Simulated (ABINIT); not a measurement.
# GaS (P6_3/mmc): G0W0 on several meshes in ABINIT

Aim: the GW shift of GaS (P6_3/mmc) against the k mesh.

Main program and level: ABINIT 10.8.3; PBE and many-body steps on it, plane waves.

### 1. The starting structure

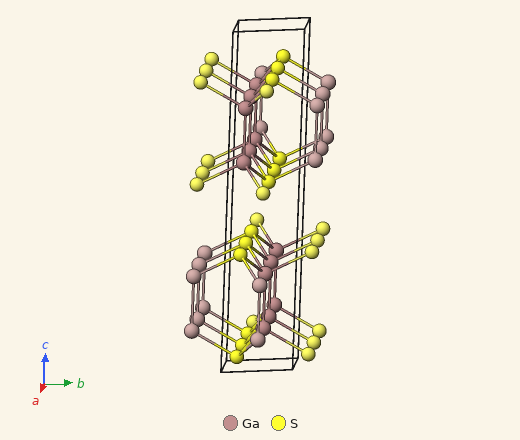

The cell as given, slightly off an axis (gallium pink, sulfur yellow). 3×1×1 cells are drawn. Some periodic images of atoms are drawn too.

The cell and positions come from the Crystallography Open Database and are kept as given unless a step says otherwise.

### 2. Empty states on the mesh, 3×3×1 mesh, 498 bands

This step: ABINIT 10.8.3; DFT, PBE, plane waves, norm-conserving pseudopotentials.

The sums over transitions need many empty states on a uniform mesh; this step solves for them.

Contents of run.abi:

```
acell 3*1.0 Angstrom
rprim 
  3.585000000019 -0.000000000004 0.000000000000
  -1.792500000006 3.104701072586 0.000000000000
  0.000000000000 0.000000000000 15.500000000000
ntypat 2
znucl 31 16
natom 8
typat 1 1 1 1 2 2 2 2
xred 
  0.333333333333 0.666666666667 0.170000000000
  0.666666666667 0.333333333333 0.670000000000
  0.333333333333 0.666666666667 0.330000000000
  0.666666666667 0.333333333333 0.830000000000
  0.333333333333 0.666666666667 0.600000000000
  0.666666666667 0.333333333333 0.100000000000
  0.333333333333 0.666666666667 0.900000000000
  0.666666666667 0.333333333333 0.400000000000
pp_dirpath "pseudos"
pseudos "Ga.upf, S.upf"
ecut 45
ngkpt 3 3 1
nshiftk 1
shiftk 0 0 0
kptopt 1
chksymbreak 0
iscf -2
irdden 1
istwfk *1
nband 498
nbdbuf 44
tolwfr 1e-09
nstep 60
prtvol 0
indata_prefix "in"
outdata_prefix "out"
tmpdata_prefix "tmp"
```

The run is started by

```sh
OMP_NUM_THREADS=2 mpirun -n 3 abinit run.abi > log
```

Numbers of over 12 decimals in the logs are rounded to 6 here.

The program printed:

```text
.Version 10.8.3 of ABINIT. v10.8.2 released Aug 2026.

 Symmetries : space group P6_3/m m c (#194); Bravais hP (primitive hexag.)
[... echo of the input left out ...]
== DATASET  1 ==================================================================
-   mpi_nproc: 3, omp_nthreads: 2 (-1 if OMP is not activated)

--- !DatasetInfo
iteration_state: {dtset: 1, }
dimensions: {natom: 8, nkpt: 3, mband: 498, nsppol: 1, nspinor: 1, nspden: 1, mpw: 16842, }
cutoff_energies: {ecut:  45.0, pawecutdg:  -1.0, }
[...]
3.82167    3.82167    3.83188    3.84003    3.84913    3.85009    3.87095    3.87100
   3.87476    3.87836    3.87840    3.87874    3.87883    3.88582    3.89686    3.90562
   3.90774    3.94141
 prteigrs : prtvol=0 or 1, do not print more k-points.

== END DATASET(S) ==============================================================
================================================================================

 -outvars: echo values of variables after computation  --------
            nband         498
             nkpt           3
          spgroup         194
 [... the other variables as echoed above ...]

 Calculation completed.
```

The job ended after 6.1 min (3 MPI ranks of Arm Neoverse V2, shared host; peak memory 0.95 GiB).

Numbers from this step:

* gap: 1.643 eV
* k of the valence top: 0, 0, 0
* k of the conduction bottom: 0, 0, 0
* least direct gap: 1.643 eV
* k points computed: 3
* lowest point of the top converged band, above the valence top: 91.8931 eV

On this mesh the gap is 1.643 eV.

The density comes from a self-consistent run that is not shown.

### 3. Screening, 3×3×1 mesh, 133 bands, screening to 50.9 eV

The RPA dielectric matrix is built and inverted for each q.

This step: RPA screening on PBE, plane waves, norm-conserving pseudopotentials.

run.abi: that of step 2 with these lines changed.

```diff
@@ -26,10 +26,11 @@
 chksymbreak 0
-iscf -2
-irdden 1
 istwfk *1
-nband 498
-nbdbuf 44
-tolwfr 1e-09
-nstep 60
-prtvol 0
+occopt 1
+irdwfk 1
+optdriver 3
+nband 133
+ecuteps 1.87
+inclvkb 2
+awtr 1
+symchi 1
 indata_prefix "in"
```

The run is started by

```sh
OMP_NUM_THREADS=1 mpirun -n 8 abinit run.abi > log
```

The program printed:

```text
.Version 10.8.3 of ABINIT. v10.8.2 released Aug 2026.

 Symmetries : space group P6_3/m m c (#194); Bravais hP (primitive hexag.)
[... echo of the input left out ...]
== DATASET  1 ==================================================================
-   mpi_nproc: 8, omp_nthreads: 1 (-1 if OMP is not activated)

--- !DatasetInfo
iteration_state: {dtset: 1, }
dimensions: {natom: 8, nkpt: 3, mband: 133, nsppol: 1, nspinor: 1, nspden: 1, mpw: 16842, }
cutoff_energies: {ecut:  45.0, pawecutdg:  -1.0, }
electrons: {nelect:   1.08000000E+02, charge:   0.00000000E+00, occopt:   1.00000000E+00, tsmear:   1.00000000E-02, }

 SCREENING: Calculation of the susceptibility and dielectric matrices

 Based on a program developped by R.W. Godby, V. Olevano, G. Onida, and L. Reining.
 Incorporated in ABINIT by V. Olevano, G.-M. Rignanese, and M. Torrent.
.Using double precision arithmetic ; gwpc =  8

[... cell and pseudopotentials left out ...]
--------------------------------------------------------------------------------

 ==== K-mesh for the wavefunctions ====
 Number of points in the irreducible wedge :     3
[... list of points left out ...]
 Together with 24 symmetry operations and time-reversal symmetry
 yields     9 points in the full Brillouin Zone.

 ==== Q-mesh for the screening function ====
 Number of points in the irreducible wedge :     3
[... list of points left out ...]
 Together with 24 symmetry operations and time-reversal symmetry
 yields     9 points in the full Brillouin Zone.

 setmesh: FFT mesh size selected  =    24x   24x  108
          total number of points  =        62208

 vcoul_init : cutoff-mode = AUXILIARY_FUNCTION
 q-points for optical limit:   1
     1)      0.000010    0.000020    0.000030

- screening: taking advantage of time-reversal symmetry
- Maximum band index for partially occupied states nbvw = 54
- Remaining bands to be divided among processors   nbcw = 79
- Number of bands treated by each node ~9

 Number of electrons calculated from density =  108.0000; Expected =  108.0000
 average of density, n =  0.092766
 r_s =    1.3704
 omega_plasma =   29.3798 [eV]

 calculating chi0 at frequencies [eV] :
  1    0.000000E+00    0.000000E+00
  2    0.000000E+00    2.937980E+01

--------------------------------------------------------------------------------
  q-point number  1        q = ( 0.000000, 0.000000, 0.000000) [r.l.u.]
--------------------------------------------------------------------------------
[... chi0 elements left out ...]
 For q-point:  0.000010 0.000020 0.000030
  dielectric constant =   9.8702
  dielectric constant without local fields =  11.0276

  Average fulfillment of the sum rule on Im[epsilon] for q-point    1 :     30.83  [%]
[... wings left out ...]
  q-point number  2        q = ( 0.333333, 0.000000, 0.000000) [r.l.u.]
--------------------------------------------------------------------------------
[... chi0 elements left out ...]
  Average fulfillment of the sum rule on Im[epsilon] for q-point    2 :     28.75  [%]

 [... 1 further q-points ...]
```

Run time: 41 s. Hardware: 8 MPI ranks; peak memory 3.8 GiB; 5.4 min of CPU time.

Numbers from this step:

```yaml
eps_infinity_with_local_fields_on_this_mesh_along_the_program_s_q_direction: 9.870
the_same_without_local_fields: 11.03
plasma_frequency: 29.38 eV
plane_waves_in_the_screening_matrix: 139
```

Local fields lower ε∞ by 10 %. On a Γ-centred mesh this coarse the value itself is usually too large, while a short band sum pulls it down.

### 4. 3×3×1

The self-energy is evaluated for the states that the input lists, and the levels follow from it, in one-shot runs by the linearised quasiparticle equation.

This step: G0W0 on PBE, plane waves, norm-conserving pseudopotentials.

run.abi: that of step 3 with these lines changed.

```diff
@@ -29,8 +29,15 @@
 irdwfk 1
-optdriver 3
+optdriver 4
 nband 133
+gwcalctyp 0
+ecutsigx 45
+symsigma 1
+nkptgw 1
+kptgw 
+  0.0000000000 0.0000000000 0.0000000000
+bdgw 
+  52 56
 ecuteps 1.87
-inclvkb 2
-awtr 1
-symchi 1
+irdscr 1
+ppmodel 1
 indata_prefix "in"
```

The program printed:

```text
.Version 10.8.3 of ABINIT. v10.8.2 released Aug 2026.

 Symmetries : space group P6_3/m m c (#194); Bravais hP (primitive hexag.)
[... echo of the input left out ...]
== DATASET  1 ==================================================================
-   mpi_nproc: 8, omp_nthreads: 1 (-1 if OMP is not activated)

--- !DatasetInfo
iteration_state: {dtset: 1, }
dimensions: {natom: 8, nkpt: 3, mband: 133, nsppol: 1, nspinor: 1, nspden: 1, mpw: 16842, }
cutoff_energies: {ecut:  45.0, pawecutdg:  -1.0, }
electrons: {nelect:   1.08000000E+02, charge:   0.00000000E+00, occopt:   1.00000000E+00, tsmear:   1.00000000E-02, }

 SIGMA: Calculation of the GW corrections

 Based on a program developped by R.W. Godby, V. Olevano, G. Onida, and L. Reining.
 Incorporated in ABINIT by V. Olevano, G.-M. Rignanese, and M. Torrent.
.Using double precision arithmetic ; gwpc =  8

[... cell and pseudopotentials left out ...]
--------------------------------------------------------------------------------

 ==== K-mesh for the wavefunctions ====
 Number of points in the irreducible wedge :     3
[... list of points left out ...]
 Together with 24 symmetry operations and time-reversal symmetry
 yields     9 points in the full Brillouin Zone.

 ==== Q-mesh for screening function ====
 Number of points in the irreducible wedge :     3
[... list of points left out ...]
 Together with 24 symmetry operations and time-reversal symmetry
 yields     9 points in the full Brillouin Zone.

 vcoul_init : cutoff-mode = AUXILIARY_FUNCTION
 q-points for optical limit:   1
     1)      0.000010    0.000020    0.000030
 setmesh: FFT mesh size selected  =    36x   36x  180
          total number of points  =       233280

 Number of electrons calculated from density =  108.0000; Expected =  108.0000
 average of density, n =  0.092766
 r_s =    1.3704
 omega_plasma =   29.3798 [eV]

 === KS Band Gaps ===
  >>>> For spin  1
   Minimum direct gap =   1.6429 [eV], located at k-point      :   0.0000  0.0000  0.0000
   Fundamental gap    =   1.6429 [eV], Top of valence bands at :   0.0000  0.0000  0.0000
                                       Bottom of conduction at :   0.0000  0.0000  0.0000
 SIGMA fundamental parameters:
 PLASMON POLE MODEL  1
 number of plane-waves for SigmaX                16751
 number of plane-waves for SigmaC and W            139
 number of plane-waves for wavefunctions         16751
 number of bands                                   133
 number of independent spin polarizations            1
 number of spinorial components                      1
 number of k-points in IBZ                           3
 number of q-points in IBZ                           3
 number of symmetry operations                      24
 number of k-points in BZ                            9
 number of q-points in BZ                            9
 number of frequencies for dSigma/dE                 9
 frequency step for dSigma/dE [eV]                0.25
 number of omega for Sigma on real axis              0
 max omega for Sigma on real axis  [eV]           0.00
 zcut for avoiding poles [eV]                     0.10

 EPSILON^-1 parameters (SCR file):
 dimension of the eps^-1 matrix on file            139
 dimension of the eps^-1 matrix used               139
 number of plane-waves for wavefunctions         16751
 number of bands                                   133
 number of q-points in IBZ                           3
 number of frequencies                               2
 number of real frequencies                          1
 number of imag frequencies                          1

 matrix elements of self-energy operator (all in [eV])

 Perturbative Calculation

--- !SelfEnergy_ee
iteration_state: {dtset: 1, }
kpoint     : [   0.000,    0.000,    0.000, ]
spin       : 1
KS_gap     :    1.643
QP_gap     :    2.709
Delta_QP_KS:    1.066
data: !SigmaeeData |
     Band     E0 <VxcDFT>   SigX SigC(E0)      Z dSigC/dE  Sig(E)    E-E0       E
       52   3.104 -14.314 -17.624   3.010   0.783  -0.278 -14.549  -0.235   2.869
       53   3.104 -14.314 -17.624   3.010   0.783  -0.278 -14.549  -0.235   2.869
       54   4.529 -13.445 -15.735   2.120   0.791  -0.264 -13.579  -0.134   4.395
       55   6.172 -12.608  -8.033  -3.416   0.805  -0.243 -11.676   0.932   7.104
       56   6.873 -12.992  -8.246  -3.463   0.799  -0.251 -11.967   1.025   7.898

== END DATASET(S) ==============================================================
================================================================================

 -outvars: echo values of variables after computation  --------
           etotal      0.0000000000E+00
            nband         133
             nkpt           3
          spgroup         194
 [... the other variables as echoed above ...]

 Calculation completed.
```

The job ended after 6.5 s (8 MPI ranks; peak memory 2.2 GiB; 51 s of CPU time).

Numbers from this step:

```yaml
g0w0_gap_on_the_points_computed: 2.709 eV
starting_gap_on_the_mesh: 1.643 eV
k_of_the_valence_top: 0, 0, 0
k_of_the_conduction_bottom: 0, 0, 0
z_at_the_valence_top: 0.791
z_at_the_conduction_bottom: 0.805
least_direct_g0w0_gap_on_the_computed_points: 2.709 eV
```

The gap on the mesh goes from 1.64 eV to 2.71 eV, a correction of +1.07 eV.

### 5. Empty states on the mesh, 6×6×1 mesh, 145 bands

This step: DFT, PBE, plane waves, norm-conserving pseudopotentials.

run.abi: that of step 4 with these lines changed.

```diff
@@ -21,3 +21,3 @@
 ecut 45
-ngkpt 3 3 1
+ngkpt 6 6 1
 nshiftk 1
@@ -26,18 +26,10 @@
 chksymbreak 0
+iscf -2
+irdden 1
 istwfk *1
-occopt 1
-irdwfk 1
-optdriver 4
-nband 133
-gwcalctyp 0
-ecutsigx 45
-symsigma 1
-nkptgw 1
-kptgw 
-  0.0000000000 0.0000000000 0.0000000000
-bdgw 
-  52 56
-ecuteps 1.87
-irdscr 1
-ppmodel 1
+nband 145
+nbdbuf 12
+tolwfr 1e-09
+nstep 60
+prtvol 0
 indata_prefix "in"
```

The run is started by

```sh
OMP_NUM_THREADS=1 mpirun -n 7 abinit run.abi > log
```

The program printed:

```text
.Version 10.8.3 of ABINIT. v10.8.2 released Aug 2026.

 Symmetries : space group P6_3/m m c (#194); Bravais hP (primitive hexag.)
[... echo of the input left out ...]
== DATASET  1 ==================================================================
-   mpi_nproc: 7, omp_nthreads: 1 (-1 if OMP is not activated)

--- !DatasetInfo
iteration_state: {dtset: 1, }
dimensions: {natom: 8, nkpt: 7, mband: 145, nsppol: 1, nspinor: 1, nspden: 1, mpw: 16842, }
cutoff_energies: {ecut:  45.0, pawecutdg:  -1.0, }
[...]
1.20024    1.25701    1.25701    1.27149    1.27149    1.27283    1.27283    1.28868
   1.28868    1.29203    1.30140    1.31993    1.34559    1.34566    1.35849    1.35885
   1.36816
 prteigrs : prtvol=0 or 1, do not print more k-points.

== END DATASET(S) ==============================================================
================================================================================

 -outvars: echo values of variables after computation  --------
            nband         145
             nkpt           7
          spgroup         194
 [... the other variables as echoed above ...]

 Calculation completed.
```

Wall time 99 s (7 MPI ranks); peak memory 0.97 GiB.

Numbers from this step:

| Quantity | Value |
| --- | --- |
| gap | 1.581 eV |
| k of the valence top | 0, 0, 0 |
| k of the conduction bottom | 0.5, 0, 0 |
| least direct gap | 1.643 eV |
| k points computed | 7 |
| lowest point of the top converged band, above the valence top | 27.38 eV |

On this mesh the gap is 1.581 eV.

### 6. Screening, 6×6×1 mesh, 133 bands, screening to 50.9 eV

This step: RPA screening on PBE, plane waves, norm-conserving pseudopotentials.

run.abi: that of step 5 with these lines changed.

```diff
@@ -26,10 +26,11 @@
 chksymbreak 0
-iscf -2
-irdden 1
 istwfk *1
-nband 145
-nbdbuf 12
-tolwfr 1e-09
-nstep 60
-prtvol 0
+occopt 1
+irdwfk 1
+optdriver 3
+nband 133
+ecuteps 1.87
+inclvkb 2
+awtr 1
+symchi 1
 indata_prefix "in"
```

The run is started by

```sh
OMP_NUM_THREADS=1 mpirun -n 8 abinit run.abi > log
```

The program printed:

```text
.Version 10.8.3 of ABINIT. v10.8.2 released Aug 2026.

 Symmetries : space group P6_3/m m c (#194); Bravais hP (primitive hexag.)
[... echo of the input left out ...]
== DATASET  1 ==================================================================
-   mpi_nproc: 8, omp_nthreads: 1 (-1 if OMP is not activated)

--- !DatasetInfo
iteration_state: {dtset: 1, }
dimensions: {natom: 8, nkpt: 7, mband: 133, nsppol: 1, nspinor: 1, nspden: 1, mpw: 16842, }
cutoff_energies: {ecut:  45.0, pawecutdg:  -1.0, }
electrons: {nelect:   1.08000000E+02, charge:   0.00000000E+00, occopt:   1.00000000E+00, tsmear:   1.00000000E-02, }

 SCREENING: Calculation of the susceptibility and dielectric matrices

 Based on a program developped by R.W. Godby, V. Olevano, G. Onida, and L. Reining.
 Incorporated in ABINIT by V. Olevano, G.-M. Rignanese, and M. Torrent.
.Using double precision arithmetic ; gwpc =  8

[... cell and pseudopotentials left out ...]
--------------------------------------------------------------------------------

 ==== K-mesh for the wavefunctions ====
 Number of points in the irreducible wedge :     7
[... list of points left out ...]
 Together with 24 symmetry operations and time-reversal symmetry
 yields    36 points in the full Brillouin Zone.

 ==== Q-mesh for the screening function ====
 Number of points in the irreducible wedge :     7
[... list of points left out ...]
 Together with 24 symmetry operations and time-reversal symmetry
 yields    36 points in the full Brillouin Zone.

 setmesh: FFT mesh size selected  =    24x   24x  108
          total number of points  =        62208

 vcoul_init : cutoff-mode = AUXILIARY_FUNCTION
 q-points for optical limit:   1
     1)      0.000010    0.000020    0.000030

- screening: taking advantage of time-reversal symmetry
- Maximum band index for partially occupied states nbvw = 54
- Remaining bands to be divided among processors   nbcw = 79
- Number of bands treated by each node ~9

 Number of electrons calculated from density =  108.0000; Expected =  108.0000
 average of density, n =  0.092766
 r_s =    1.3704
 omega_plasma =   29.3798 [eV]

 calculating chi0 at frequencies [eV] :
  1    0.000000E+00    0.000000E+00
  2    0.000000E+00    2.937980E+01

--------------------------------------------------------------------------------
  q-point number  1        q = ( 0.000000, 0.000000, 0.000000) [r.l.u.]
--------------------------------------------------------------------------------
[... chi0 elements left out ...]
 For q-point:  0.000010 0.000020 0.000030
  dielectric constant =   6.8796
  dielectric constant without local fields =   7.8607

  Average fulfillment of the sum rule on Im[epsilon] for q-point    1 :     30.83  [%]
[... wings left out ...]
  q-point number  2        q = ( 0.166667, 0.000000, 0.000000) [r.l.u.]
--------------------------------------------------------------------------------
[... chi0 elements left out ...]
  Average fulfillment of the sum rule on Im[epsilon] for q-point    2 :     31.64  [%]

 [... 5 further q-points ...]
```

Wall time 2.3 min (8 MPI ranks); peak memory 6.3 GiB; 18 min of CPU time.

Numbers from this step:

| Quantity | Value |
| --- | --- |
| ε∞ with local fields, on this mesh, along the program's q direction | 6.880 |
| the same without local fields | 7.861 |
| plasma frequency | 29.38 eV |
| plane waves in the screening matrix | 139 |

(Part 1 of 2 ends here.)

[Paths, hosts, dates, memory and timing lines, banners, echoed tables and standing remarks are left out of the program output.]

[Logs are printed without paths, hosts, clocks, repeated set-up lines and the standing remarks that a program may print on its own settings, such as how far it seeks lower states.]

[Runs of the session that timed out or met a known fault of the program may be left out.]

[Hosts, paths, dates, database ids (printed as entryN), source tags and the programs' standing remarks are cut or masked in the printed files.]

[G0W0 gaps are taken among the corrected bands and points alone; a level outside them can change the order at an edge.]

[Where the unnamed code stands beside ABINIT at settings called matched, ABINIT's density can come from a denser mesh and the files from another edition; pairs whose starting gaps differed by over 0.03 eV were left out, so agreement reads better than it is.]
